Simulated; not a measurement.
# Al3GaN4: a line through an energy map, part 2 of 2

Aim: follow the energy of Al3GaN4 (P-43m, No. 215; 8 atoms in the cell) along one coordinate, volume per atom, with the other held at c/a of the conventional cell = 0.941.

DFT PBE, scalar-relativistic, plane waves, PAW. Earlier steps stand in the parts before.

## Step 10: Point (11.51 Å³, 0.941)

input.yaml

```yaml
crystal:
  lattice:
    - [4.6085058831, 0.0, 0.0]
    - [0.0, 4.6085058831, 0.0]
    - [0.0, 0.0, 4.3370648865]
  atoms:
    - { symbol: Al, position: [0.5, 0.5, 0.0] }
    - { symbol: Al, position: [0.5, 0.0, 0.5] }
    - { symbol: Al, position: [0.0, 0.5, 0.5] }
    - { symbol: Ga, position: [0.0, 0.0, 0.0] }
    - { symbol: "N", position: [0.7440500565, 0.7440500565, 0.2559499435] }
    - { symbol: "N", position: [0.7440500565, 0.2559499435, 0.7440500565] }
    - { symbol: "N", position: [0.2559499435, 0.7440500565, 0.7440500565] }
    - { symbol: "N", position: [0.2559499435, 0.2559499435, 0.2559499435] }
basis:
  ecutwfc: 520.0
kpoints:
  mp_grid: { grid: [6, 6, 6] }
hamiltonian:
  xc: pbe
scf:
  occupations: { method: gaussian, width: 0.05 }
output:
  forces: true
  stress: true
  eigenvalues: true
```

Run with:

```
$ dft run input.yaml --threads 2 --pin off --max-ram 4096MiB --backend cpu --events-out ev --progress --plain --runs-dir out
```

Output, cut to the lines that bear on the results:

```text
[...]
SCF converged after 6 iterations
Free energy (F): -6940.333629 eV
[...]
E sigma→0 (E₀):  -6940.333629 eV
Fermi energy:    8.319466 eV
[...]
--- Forces (eV/Å), atoms counted from 1 ---
  atom   1  Al    -0.00000000     0.00000000     0.00000000
  atom   2  Al    -0.00000000     0.00000000     0.00000000
  atom   3  Al    -0.00000000     0.00000000     0.00000000
  atom   4  Ga    -0.00000000     0.00000000     0.00000000
  atom   5  N      0.02171308     0.02171308     0.05007232
  atom   6  N      0.02171308    -0.02171308    -0.05007232
  atom   7  N     -0.02171308     0.02171308    -0.05007232
  atom   8  N     -0.02171308    -0.02171308     0.05007232
[...]
--- Stress (GPa, compression-positive) ---
      -11.345285       0.000000       0.000000
        0.000000     -11.345285      -0.000000
        0.000000      -0.000000      -4.364584
  P = ⅓ Tr σ = -9.0184 GPa (-90.184 kbar)
--- Band table (eV; the first three rows and the last of 40) ---
  k-point 0: bands = ["-7.9053", "-6.5696", "-6.5696", "-6.5477", "-6.0008", "-5.9752", "-5.0109", "-5.0109", "-4.7897", "1.2916", "1.9797", "2.4196", "4.6518", "4.6518", "5.0982", "5.1135", "5.1168", "5.1168", "6.7308", "6.7308", "6.9554", "9.6835", "10.0497", "10.3059", "10.3059", [...]
[...]
```

Run time: 9.5 s. Hardware: 2 threads of Intel Xeon at 2.50GHz (Skylake/Cascade Lake), shared host; peak memory 0.44 GiB.

That is 27 meV/atom from the zero.

## Step 11: Grid point (12.10 Å³, 0.941)

Changes to input.yaml since step 10:

```diff
@@ -2,5 +2,5 @@
   lattice:
-    - [4.6085058831, 0.0, 0.0]
-    - [0.0, 4.6085058831, 0.0]
-    - [0.0, 0.0, 4.3370648865]
+    - [4.685011178, 0.0, 0.0]
+    - [0.0, 4.685011178, 0.0]
+    - [0.0, 0.0, 4.4090640196]
   atoms:
```

Run with:

```
$ dft run input.yaml --threads 2 --pin off --max-ram 4096MiB --backend cpu --events-out ev --progress --plain --runs-dir out
```

Output, cut to the lines that bear on the results:

```text
Warning: RAYON_NUM_THREADS=2 ignored (pool sized by the plan → 2); use --threads N
[...]
[... 5 set-up lines as earlier in the session ...]
[...]
Crystal: 8 atoms, lattice volume = 96.776 Å³
Basis set: ecut = 520 eV, 2609 PW (Γ), exchange–correlation on 72×72×72 points (8 copies of the dense FFT grid, shifted against one another)
Bands: 29, of which v1, the nominal top of the filled ones, is band 21 counted from 1 (20 counted from 0)
[... 1 set-up line as earlier in the session ...]
Space group: P-42m (ITA 111), of the structure as read, at distance tolerance 4.6e-5 Å
k-points: 40 of 216 (time reversal used)
[...]
SCF converged after 6 iterations
Free energy (F): -6939.969765 eV
[...]
E sigma→0 (E₀):  -6939.969765 eV
Fermi energy:    7.607144 eV
[...]
--- Forces (eV/Å), atoms counted from 1 ---
  atom   1  Al    -0.00000000     0.00000000     0.00000000
  atom   2  Al    -0.00000000     0.00000000     0.00000000
  atom   3  Al    -0.00000000     0.00000000     0.00000000
  atom   4  Ga    -0.00000000     0.00000000     0.00000000
  atom   5  N      0.01110023     0.01110023     0.05112502
  atom   6  N      0.01110023    -0.01110023    -0.05112502
  atom   7  N     -0.01110023     0.01110023    -0.05112502
  atom   8  N     -0.01110023    -0.01110023     0.05112502
[...]
--- Stress (GPa, compression-positive) ---
      -18.063204       0.000000       0.000000
        0.000000     -18.063204      -0.000000
        0.000000      -0.000000     -10.905793
  P = ⅓ Tr σ = -15.6774 GPa (-156.774 kbar)
--- Band table (eV; the first three rows and the last of 40) ---
[... band rows left out ...]
[...]
```

Run time: 12 s. Hardware: 2 threads of Intel Xeon at 2.50GHz (Skylake/Cascade Lake), shared host; peak memory 0.44 GiB.

Energy on the map's scale: 73 meV/atom.

## Step 12: Point (12.68 Å³, 0.941)

Changes to input.yaml since step 11:

```diff
@@ -2,5 +2,5 @@
   lattice:
-    - [4.685011178, 0.0, 0.0]
-    - [0.0, 4.685011178, 0.0]
-    - [0.0, 0.0, 4.4090640196]
+    - [4.7589711477, 0.0, 0.0]
+    - [0.0, 4.7589711477, 0.0]
+    - [0.0, 0.0, 4.4786677471]
   atoms:
```

Run with:

```
$ dft run input.yaml --threads 2 --pin off --max-ram 4096MiB --backend cpu --events-out ev --progress --plain --runs-dir out
```

Output, cut to the lines that bear on the results:

```text
Warning: RAYON_NUM_THREADS=2 ignored (pool sized by the plan → 2); use --threads N
[...]
[... 5 set-up lines as earlier in the session ...]
[...]
Crystal: 8 atoms, lattice volume = 101.432 Å³
Basis set: ecut = 520 eV, 2745 PW (Γ), exchange–correlation on 72×72×72 points (8 copies of the dense FFT grid, shifted against one another)
Bands: 29, of which v1, the nominal top of the filled ones, is band 21 counted from 1 (20 counted from 0)
[... 1 set-up line as earlier in the session ...]
Space group: P-42m (ITA 111), of the structure as read, at distance tolerance 4.7e-5 Å
k-points: 40 of 216 (time reversal used)
[...]
SCF converged after 6 iterations
Free energy (F): -6939.437486 eV
[...]
E sigma→0 (E₀):  -6939.437486 eV
Fermi energy:    6.955955 eV
[...]
--- Forces (eV/Å), atoms counted from 1 ---
  atom   1  Al    -0.00000000     0.00000000     0.00000000
  atom   2  Al    -0.00000000     0.00000000     0.00000000
  atom   3  Al    -0.00000000     0.00000000     0.00000000
  atom   4  Ga    -0.00000000     0.00000000     0.00000000
  atom   5  N     -0.00135558    -0.00135558     0.05499370
  atom   6  N     -0.00135558     0.00135558    -0.05499370
  atom   7  N      0.00135558    -0.00135558    -0.05499370
  atom   8  N      0.00135558     0.00135558     0.05499370
[...]
--- Stress (GPa, compression-positive) ---
      -23.131019       0.000000       0.000000
        0.000000     -23.131019      -0.000000
        0.000000      -0.000000     -15.896039
  P = ⅓ Tr σ = -20.7194 GPa (-207.194 kbar)
--- Band table (eV; the first three rows and the last of 40) ---
[... band rows left out ...]
[...]
```

Run time: 11 s. Hardware: 2 threads of Intel Xeon at 2.50GHz (Skylake/Cascade Lake), shared host; peak memory 0.45 GiB.

Energy on the map's scale: 139 meV/atom.

## Step 13: The line in numbers

This closing draws on all 2 parts.

```
volume per atom (Å³)  step  energy (meV/atom)  slope (meV/atom per Å³)  pressure (GPa)  band gap on the k-mesh (eV)  largest force on an atom (eV/Å)
                9.18     3                225                     −286              46                         3.21                            0.113
                9.77     5                 95                     −163              26                         3.18                            0.089
               10.35     6                 29                      −70              11                         3.15                            0.077
               10.93     7                 10                        2               0                         3.12                            0.067
               11.51    10                 27                       56              −9                         2.73                            0.059
               12.10    11                 73                       98             −16                         2.35                            0.053
               12.68    12                139                      129             −21                         2.01                            0.055
```

Energies count from the relaxed crystal. Slopes come from the forces (and the stress, where the cell changes), not from differences of energies.

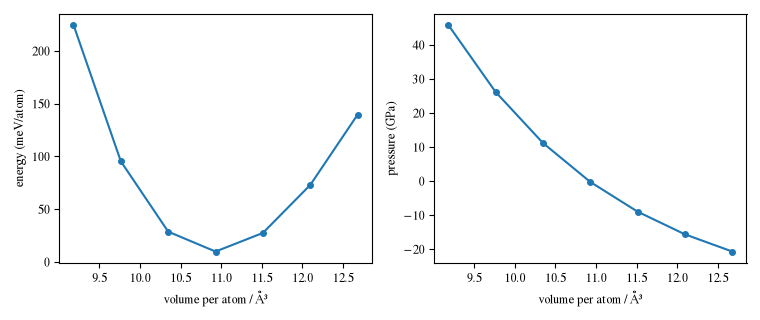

Energy and pressure along the line.

```
                                                                                                             run                  outcome
step 4, run with mp_grid.grid [8, 8, 8], mixing.algorithm msr1, mixing.beta 0.5, mixing.ndim 16 (against step 3)             0.0 meV/atom
                                                        step 8, run with mp_grid.grid [6, 5, 7] (against step 7)  converged, 6 SCF cycles
```

Along the line the energy is lowest at 10.93 Å³, 10 meV/atom from the zero. Energies and slopes round the minimum, fitted together, put the minimum at 10.914 Å³, with a curvature of about 110 meV/atom per (Å³)². V·d²E/dV² there is about 190 GPa, a bulk modulus under this line's constraint. The well is lopsided: two grid steps out, the energy rises by 86 meV/atom towards smaller values and 63 meV/atom towards larger ones. The highest point computed, at 9.18 Å³, lies 215 meV/atom above the lowest. This is one cut through a surface in two coordinates; the map's lowest point lies off it.

The gaps are Kohn-Sham values of a semilocal functional, not quasiparticle or optical gaps. Such gaps usually fall short of the measured ones.
